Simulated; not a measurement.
# AlNH (doublet): from Hartree-Fock to the top rungs at distance Al1–N2 = 4.656 Å, 6-31G, part 2 of 2

Gaussian basis; 6-31G, core rule «outside noble gas», up to 6 orbitals frozen.

## 8. CCSDTQ on natural orbitals of UHF

File in.yaml:

```yaml
crystal:
  periodic: [false, false, false]
  atoms:
    - {symbol: Al, position_ang: [0.000000, 0.010884, 3.335030]}
    - {symbol: N, position_ang: [0.000000, -0.362515, -1.305973]}
    - {symbol: H, position_ang: [0.000000, 0.351632, -2.029058]}
basis:
  gaussian: {orbitals: 6-31G}
magnetization: {spin_polarized: false, initial_magnetization: 1}
correlation: {method: ccsdtq, electrons: outside_noble_gas}
```

Started as:

```sh
dft run in.yaml --threads 2 --pin off --events-out ev --progress --plain --max-ram 24576MiB --backend cuda --devices 0, --max-vram 18GiB
```

The program printed:

```text
Functional definition: HF
  name "HF"
  cite "Fock, Z. Phys. 61, 126 (1930) doi:10.1007/BF01340294"
  parent pbe
  exchange = exact_x
  correlation = 0
481 factors; integrals over basis functions are off by at most 7.5e-8 eV
mean field evaluation 1: about -8069.4012 eV, gradient 2.9e1 eV
mean field evaluation 2: about -8069.4077 eV, gradient 2.9e1 eV
mean field evaluation 4: about -8070.6050 eV, gradient 1.8e1 eV
mean field evaluation 8: about -8073.2367 eV, gradient 7.0e0 eV
mean field evaluation 16: about -8073.3775 eV, gradient 1.1e-4 eV
mean field evaluation 32: about -8073.3838 eV, gradient 2.4e-2 eV
mean field evaluation 64: about -8072.3791 eV, gradient 5.4e-3 eV
mean field evaluation 96: about -8073.3044 eV, gradient 1.1e0 eV
mean field evaluation 128: about -8073.3803 eV, gradient 7.3e-2 eV
mean field evaluation 160: about -8073.3825 eV, gradient 8.2e-2 eV
mean field evaluation 192: about -8073.3873 eV, gradient 3.7e-1 eV
mean field evaluation 224: about -8073.3835 eV, gradient 6.1e-3 eV
mean field evaluation 256: about -8073.3845 eV, gradient 3.2e-2 eV
mean field evaluation 288: about -8073.2996 eV, gradient 3.4e-1 eV
mean field evaluation 320: about -8073.3770 eV, gradient 1.3e-1 eV
mean field evaluation 352: about -8073.3759 eV, gradient 2.2e-1 eV
mean field evaluation 384: about -8073.3540 eV, gradient 2.0e0 eV
mean field evaluation 416: about -8073.3242 eV, gradient 6.9e-2 eV
mean field evaluation 448: about -8073.2864 eV, gradient 4.9e-2 eV
mean field evaluation 480: about -8071.2772 eV, gradient 1.6e0 eV
mean field evaluation 512: about -8073.3762 eV, gradient 2.8e-2 eV
mean field evaluation 544: about -8073.3772 eV, gradient 1.1e-2 eV
mean field evaluation 576: about -8073.2865 eV, gradient 7.7e-3 eV
mean field evaluation 608: about -8067.9271 eV, gradient 3.9e-1 eV
mean field evaluation 640: about -8067.8882 eV, gradient 1.3e-1 eV
mean field evaluation 672: about -8067.5417 eV, gradient 7.0e-1 eV
mean field evaluation 704: about -8067.7403 eV, gradient 5.7e-2 eV
mean field evaluation 736: about -8073.3743 eV, gradient 4.7e-2 eV
mean field evaluation 768: about -8073.3648 eV, gradient 5.4e-1 eV
mean field evaluation 800: about -8071.1146 eV, gradient 9.7e0 eV
mean field evaluation 832: about -8067.9086 eV, gradient 9.0e-2 eV
mean field evaluation 864: about -8067.7541 eV, gradient 3.3e0 eV
mean field evaluation 896: about -8067.7076 eV, gradient 1.0e1 eV
mean field evaluation 928: about -8073.3776 eV, gradient 1.0e-2 eV
mean field evaluation 960: about -8067.9094 eV, gradient 8.2e-1 eV
mean field evaluation 992: about -8063.7204 eV, gradient 2.4e1 eV
mean field evaluation 1024: about -8073.3065 eV, gradient 5.3e-1 eV
mean field evaluation 1056: about -8067.7888 eV, gradient 3.5e-2 eV
mean field evaluation 1088: about -8071.3673 eV, gradient 1.7e1 eV
mean field evaluation 1120: about -8073.3825 eV, gradient 2.5e-1 eV
mean field evaluation 1152: about -8069.3734 eV, gradient 3.2e1 eV
mean field evaluation 1184: about -8067.8695 eV, gradient 7.3e-1 eV
mean field evaluation 1216: about -8068.2084 eV, gradient 1.1e-1 eV
mean field evaluation 1248: about -8073.3799 eV, gradient 2.0e-1 eV
mean field evaluation 1280: about -8071.3392 eV, gradient 3.2e0 eV
mean field -8073.38367841 eV, -296.6913778457 hartree, gradient 1.3e-6 eV, S^2 0.750000; 25 other end points of the search recorded, 0 dependent functions left out
[... 12 lines left out ...]
determinant -8073.38367841 eV, -296.6913778457 hartree, with singles and doubles -8076.64886951 eV, -296.8113714054 hartree
determinant -8073.37752052 eV, -296.6911515474 hartree, with singles and doubles -8076.64227641 eV, -296.8111291135 hartree
determinant -8073.37712021 eV, -296.6911368363 hartree, with singles and doubles -8076.63453436 eV, -296.8108445983 hartree
determinant -8073.35257504 eV, -296.6902348179 hartree, with singles and doubles -8076.61847706 eV, -296.8102545034 hartree
determinant -8073.30878635 eV, -296.6886256130 hartree, with singles and doubles -8076.57173468 eV, -296.8085367524 hartree
determinant -8073.28646372 eV, -296.6878052717 hartree, with singles and doubles -8076.55666938 eV, -296.8079831131 hartree
determinant -8072.37911427 eV, -296.6544607943 hartree, with singles and doubles -8077.75763828 eV, -296.8521179059 hartree
determinant -8071.76300836 eV, -296.6318193196 hartree, with singles and doubles -8076.00917136 eV, -296.7878629317 hartree
determinant -8072.37911427 eV, -296.6544607943 hartree, with singles and doubles -8078.83473469 eV, -296.8917004688 hartree
determinant -8070.79323052 eV, -296.5961806417 hartree, with singles and doubles -8077.51592363 eV, -296.8432350566 hartree
determinant -8070.79323052 eV, -296.5961806417 hartree, with singles and doubles -8078.92536280 eV, -296.8950309906 hartree
the reference fills the natural orbitals of an unrestricted determinant, so it is not stationary
unrestricted determinant -8076.28991964 eV, -296.7981802410 hartree, S^2 1.7618
6 core orbitals not correlated: weight in the atoms' cores, before any rotation towards them, 1.000 or more for the frozen orbitals, at most 0.000 for the correlated occupied ones
[... 1 line left out ...]
second order -7.29291400 eV of doubles, -2.09489747 eV of singles
[... 299 lines left out ...]
the amplitudes didn't converge, or were refused; trying again from first-order amplitudes
[... 299 lines left out ...]
Error: not converged in 300 cycles: update norm 9.059e-4, energy change 3.953e-3 eV, smallest ratio of the change in the update to the step in singles and doubles: 3.7e-4
```

Wall time 3.2 min (1 × H100 (card shared with other runs) with 2 threads of AMD EPYC 7R13, shared host); peak host memory 0.88 GiB.

The run did not converge; it gives no energy for the table.

## 9. CASSCF and MRCISD+Q, 3 electrons in 3 orbitals

Edit in.yaml of step 8 so:

```diff
@@ -9,2 +9,2 @@
 magnetization: {spin_polarized: false, initial_magnetization: 1}
-correlation: {method: ccsdtq, electrons: outside_noble_gas}
+correlation: {method: fic_mrcisd_q, electrons: outside_noble_gas, active_space: {window: {electrons: 3, orbitals: 3}}}
```

Started as:

```sh
dft run in.yaml --threads 1 --pin off --events-out ev --progress --plain --max-ram 4096MiB --backend cpu
```

The program printed, shortened:

```text
Functional definition: HF
  name "HF"
  cite "Fock, Z. Phys. 61, 126 (1930) doi:10.1007/BF01340294"
  parent pbe
[...]
302 factors; integrals over basis functions are off by at most 3.1e-4 eV
[...]
mean field -8073.38369476 eV, -296.6913784463 hartree, gradient 1.3e-6 eV, S^2 0.750000; 20 other end points of the search recorded, 0 dependent functions left out
reference -8073.38369476 eV, -296.6913784463 hartree; 11, 10 occupied and 13, 14 virtual orbitals, 302 factors
state -8076.16644582 eV, -296.7936426616 hartree
contracted CI cycle   1: correlation 0.00000000 eV, 0.0000000000 hartree, residual 1.21e1 eV
contracted CI cycle   2: correlation -2.54289390 eV, -0.0934496270 hartree, residual 1.85e0 eV
contracted CI cycle   3: correlation -2.62355931 eV, -0.0964140262 hartree, residual 3.36e-1 eV
[...]
contracted CI cycle  29: correlation -2.77622195 eV, -0.1020242750 hartree, residual 7.06e-3 eV
contracted CI cycle  30: correlation -2.77622504 eV, -0.1020243883 hartree, residual 6.53e-3 eV
contracted CI cycle  31: correlation -2.77622634 eV, -0.1020244363 hartree, residual 3.22e-3 eV
contracted CI cycle  32: correlation -2.77622677 eV, -0.1020244520 hartree, residual 2.46e-3 eV
contracted CI cycle  33: correlation -2.77622712 eV, -0.1020244650 hartree, residual 2.35e-3 eV
contracted CI cycle  34: correlation -2.77622731 eV, -0.1020244717 hartree, residual 1.16e-3 eV
contracted CI cycle  35: correlation -2.77622735 eV, -0.1020244733 hartree, residual 6.68e-4 eV
contracted CI cycle  36: correlation -2.77622736 eV, -0.1020244738 hartree, residual 3.78e-4 eV
state -8073.73053627 eV, -296.7041246368 hartree; corrected -8076.85437290 eV, -296.8189235155 hartree
state -8076.16644582 eV, -296.7936426616 hartree; corrected -8078.98120238 eV, -296.8970830574 hartree
[...]
Total energy: -8078.98120238 eV, -296.8970830574 hartree
```

Run time: 3.8 s. Hardware: 1 thread of AMD EPYC 7R13, shared host.

From the report: 5 determinants; active occupations 1.04, 1.00, 0.96.

## 10. CASSCF and NEVPT2, 3 electrons in 3 orbitals

Edit in.yaml of step 9 so:

```diff
@@ -9,2 +9,2 @@
 magnetization: {spin_polarized: false, initial_magnetization: 1}
-correlation: {method: fic_mrcisd_q, electrons: outside_noble_gas, active_space: {window: {electrons: 3, orbitals: 3}}}
+correlation: {method: sc_nevpt2, electrons: outside_noble_gas, active_space: {window: {electrons: 3, orbitals: 3}}}
```

The command is unchanged.

The program printed, shortened:

```text
Functional definition: HF
  name "HF"
  cite "Fock, Z. Phys. 61, 126 (1930) doi:10.1007/BF01340294"
  parent pbe
[...]
302 factors; integrals over basis functions are off by at most 3.1e-4 eV
[...]
mean field -8073.38369476 eV, -296.6913784463 hartree, gradient 1.3e-6 eV, S^2 0.750000; 20 other end points of the search recorded, 0 dependent functions left out
reference -8073.38369476 eV, -296.6913784463 hartree; 11, 10 occupied and 13, 14 virtual orbitals, 302 factors
state -8076.16644582 eV, -296.7936426616 hartree
state -8076.16644582 eV, -296.7936426616 hartree; corrected -8078.22044743 eV, -296.8691258286 hartree
state -8073.87508341 eV, -296.7094366461 hartree
state -8073.87508341 eV, -296.7094366461 hartree; corrected -8075.90127560 eV, -296.7838978359 hartree
state -8076.16644582 eV, -296.7936426616 hartree; corrected -8078.22044743 eV, -296.8691258286 hartree
state -8073.73053627 eV, -296.7041246368 hartree
state -8073.73053627 eV, -296.7041246368 hartree; corrected -8075.84461105 eV, -296.7818154520 hartree
state -8076.16644582 eV, -296.7936426616 hartree; corrected -8078.22044743 eV, -296.8691258286 hartree
[...]
Total energy: -8078.22044743 eV, -296.8691258286 hartree
```

Wall time 3.3 s (1 thread of AMD EPYC 7R13, shared host).

From the report: 5 determinants; active occupations 1.04, 1.00, 0.96.

## 11. CASSCF and MRCISD+Q, 9 electrons in 9 orbitals

Edit in.yaml of step 10 so:

```diff
@@ -9,2 +9,2 @@
 magnetization: {spin_polarized: false, initial_magnetization: 1}
-correlation: {method: sc_nevpt2, electrons: outside_noble_gas, active_space: {window: {electrons: 3, orbitals: 3}}}
+correlation: {method: fic_mrcisd_q, electrons: outside_noble_gas, active_space: {window: {electrons: 9, orbitals: 9}, shells: [{species: Al, l: s, shell: 3}, {species: Al, l: p, shell: 3}, {species: H, l: s, shell: 1}, {species: "N", l: s, shell: 2}, {species: "N", l: p, shell: 2}]}}
```

The command is unchanged.

The program printed, shortened:

```text
Functional definition: HF
  name "HF"
  cite "Fock, Z. Phys. 61, 126 (1930) doi:10.1007/BF01340294"
  parent pbe
[...]
481 factors; integrals over basis functions are off by at most 7.5e-8 eV
[...]
mean field -8073.38367841 eV, -296.6913778457 hartree, gradient 1.3e-6 eV, S^2 0.750000; 20 other end points of the search recorded, 0 dependent functions left out
reference -8073.38367841 eV, -296.6913778457 hartree; 11, 10 occupied and 13, 14 virtual orbitals, 481 factors
state -8077.52379395 eV, -296.8435242855 hartree
contracted CI cycle   1: correlation 0.00000000 eV, 0.0000000000 hartree, residual 9.63e0 eV
contracted CI cycle   2: correlation -1.32590383 eV, -0.0487260672 hartree, residual 2.07e0 eV
contracted CI cycle   3: correlation -1.39135761 eV, -0.0511314492 hartree, residual 4.07e-1 eV
contracted CI cycle   4: correlation -1.39450099 eV, -0.0512469660 hartree, residual 1.00e-1 eV
contracted CI cycle   5: correlation -1.39466816 eV, -0.0512531094 hartree, residual 3.01e-2 eV
contracted CI cycle   6: correlation -1.39468365 eV, -0.0512536789 hartree, residual 7.46e-3 eV
contracted CI cycle   7: correlation -1.39468453 eV, -0.0512537109 hartree, residual 1.50e-3 eV
contracted CI cycle   8: correlation -1.39468456 eV, -0.0512537124 hartree, residual 3.81e-4 eV
state -8077.52379395 eV, -296.8435242855 hartree; corrected -8078.95420064 eV, -296.8960907617 hartree
Total energy: -8078.95420064 eV, -296.8960907617 hartree
Checks for a lower state left out: starts, orbital_swaps
```

Wall time 5.5 s (1 thread of AMD EPYC 7R13, shared host); peak memory 0.35 GiB.

From the report: 7,840 determinants; active occupations 2.00, 1.97, 1.91, 1.05, 1.00, 0.95, 0.04, 0.04, 0.03.

## 12. CASSCF and NEVPT2, 9 electrons in 9 orbitals

File in.yaml:

```yaml
crystal:
  periodic: [false, false, false]
  atoms:
    - {symbol: Al, position_ang: [0.000000, 0.010884, 3.335030]}
    - {symbol: N, position_ang: [0.000000, -0.362515, -1.305973]}
    - {symbol: H, position_ang: [0.000000, 0.351632, -2.029058]}
basis:
  gaussian: {orbitals: 6-31G}
magnetization: {spin_polarized: false, initial_magnetization: 1}
correlation: {method: sc_nevpt2, electrons: outside_noble_gas, active_space: {window: {electrons: 9, orbitals: 9}, shells: [{species: Al, l: s, shell: 3}, {species: Al, l: p, shell: 3}, {species: H, l: s, shell: 1}, {species: "N", l: s, shell: 2}, {species: "N", l: p, shell: 2}]}}
```

The command is unchanged.

The program printed, shortened:

```text
Functional definition: HF
  name "HF"
  cite "Fock, Z. Phys. 61, 126 (1930) doi:10.1007/BF01340294"
  parent pbe
[...]
481 factors; integrals over basis functions are off by at most 7.5e-8 eV
[...]
mean field -8073.38367841 eV, -296.6913778457 hartree, gradient 1.3e-6 eV, S^2 0.750000; 20 other end points of the search recorded, 0 dependent functions left out
reference -8073.38367841 eV, -296.6913778457 hartree; 11, 10 occupied and 13, 14 virtual orbitals, 481 factors
state -8077.52379395 eV, -296.8435242855 hartree
state -8077.52379395 eV, -296.8435242855 hartree; corrected -8078.57791469 eV, -296.8822625080 hartree
Total energy: -8078.57791469 eV, -296.8822625080 hartree
Checks for a lower state left out: starts, orbital_swaps
```

It took 3.8 s on 1 thread of AMD EPYC 7R13, shared host.

From the report: 7,840 determinants; active occupations 2.00, 1.97, 1.91, 1.05, 1.00, 0.95, 0.04, 0.04, 0.03.

## 13. Natural occupations

Natural occupations of the CASSCF valence state about the gap (report; correlated orbitals 1 to 9): 1.998, 1.975, 1.913, 1.048, 1.000, 0.952, 0.044, 0.043, 0.027. The count of effectively unpaired electrons, Σ n²(2 − n)², is 3.04; a single determinant of this spin has 1.

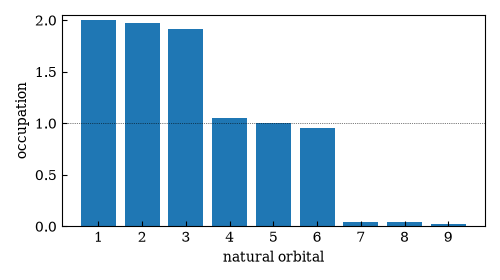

Natural occupations of the CASSCF valence state.

## 14. All levels against the top one

No level here is safe as a reference; UCCSDT(Q) serves as a yardstick only. Rows without a time come out of other runs: HF, MP2 and CCSD of CCSD(T), CCSDT of CCSDT(Q), CASSCF and MRCISD of the multireference runs.

Differences are taken before rounding.

```csv
method,energy from the lowest UHF (meV),from UCCSDT(Q) (meV),time
UHF,0.0,+2668.1,
UMP2,-1972.0,+696.1,
UCCSD,-2646.0,+22.1,
UCCSD(T),-2660.8,+7.3,3.8 s
BCCD(T),-2659.6,+8.5,3.5 s
UCCSDT,-2665.7,+2.4,
UCCSDT(Q),-2668.1,0,17 s
CASSCF pair,123.5,+2791.6,
NEVPT2 pair,-1930.5,+737.6,3.3 s
MRCISD pair,-2502.8,+165.3,
MRCISD+Q pair,-2691.3,-23.2,3.8 s
CASSCF valence,-1233.9,+1434.3,
NEVPT2 valence,-2288.0,+380.1,3.8 s
MRCISD valence,-2628.5,+39.6,
MRCISD+Q valence,-2664.3,+3.9,5.5 s
```

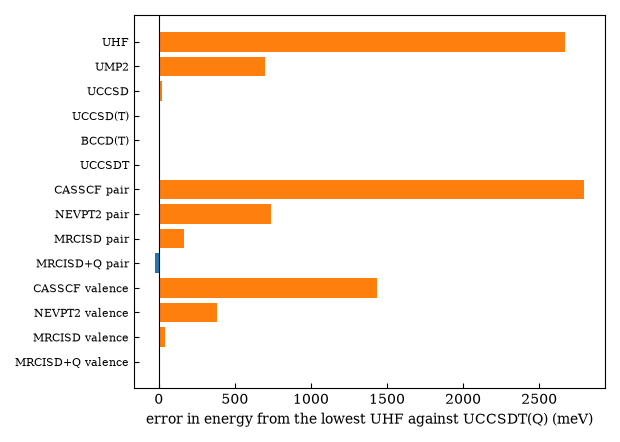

Error of each method against UCCSDT(Q).

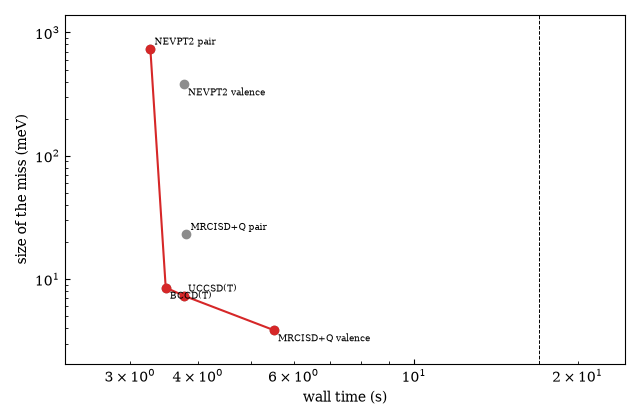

Accuracy for the time spent; red marks the levels that beat every quicker one drawn (of those quicker than the yardstick), and the dashed line is the time of UCCSDT(Q). Times are from a shared host.

Not comparable, so not listed: CISD (they don't share determinant, frozen orbitals or solution with the rows shown, or repeat one).

The program flags BCCD(T) as in doubt (see the logs), so those rows may rest on another solution; read them beside their warnings.

## 15. Results

What follows sums up all 2 parts.

| quantity | value |
| --- | --- |
| UCCSDT(Q) below the UHF energy | -2.6681 eV |
| UMP2 from UCCSDT(Q) | +696.1 meV |
| UCCSD(T) from UCCSDT(Q) | +7.3 meV |
| NEVPT2 pair from UCCSDT(Q) | +737.6 meV |
| MRCISD+Q pair from UCCSDT(Q) | -23.2 meV |
| NEVPT2 valence from UCCSDT(Q) | +380.1 meV |
| effectively unpaired electrons | 3.04 |

UCCSD(T) misses by +7.3 meV, 0.3 % of the correlation energy. With 3.0 effectively unpaired electrons against 1 the state is strongly multireference. Warnings: spin contamination.
